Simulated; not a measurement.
# Structure: NbBr₂O monolayer

NbBr₂O monolayer; a = 3.932 Å and b = 7.077 Å in the plane. This is the relaxed structure, by PBE.

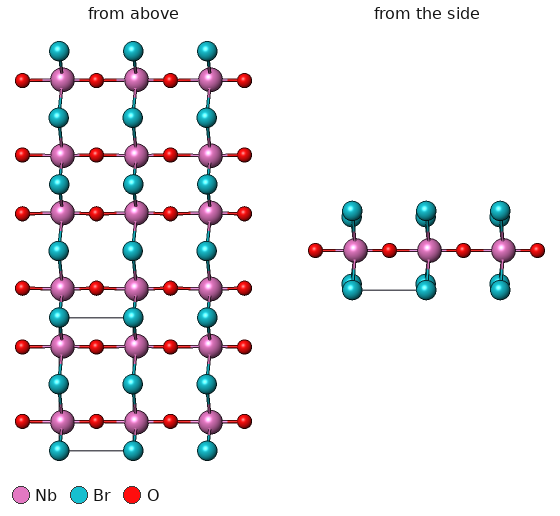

From bottom to top the planes hold Br, Br, Nb and O, Br, Br, and the layer measures 4.20 Å from the lowest to the highest nuclei. Around each Nb lie four Br and two O, at the corners of a distorted octahedron, 1.81–2.70 Å away.

Run time: 74 s on 4 threads of AMD EPYC 9R14 (Zen 4), shared host (cell relaxation, PBE, NbBr2O, 8 atoms, k-mesh 9×5×1, cutoff 420 eV).
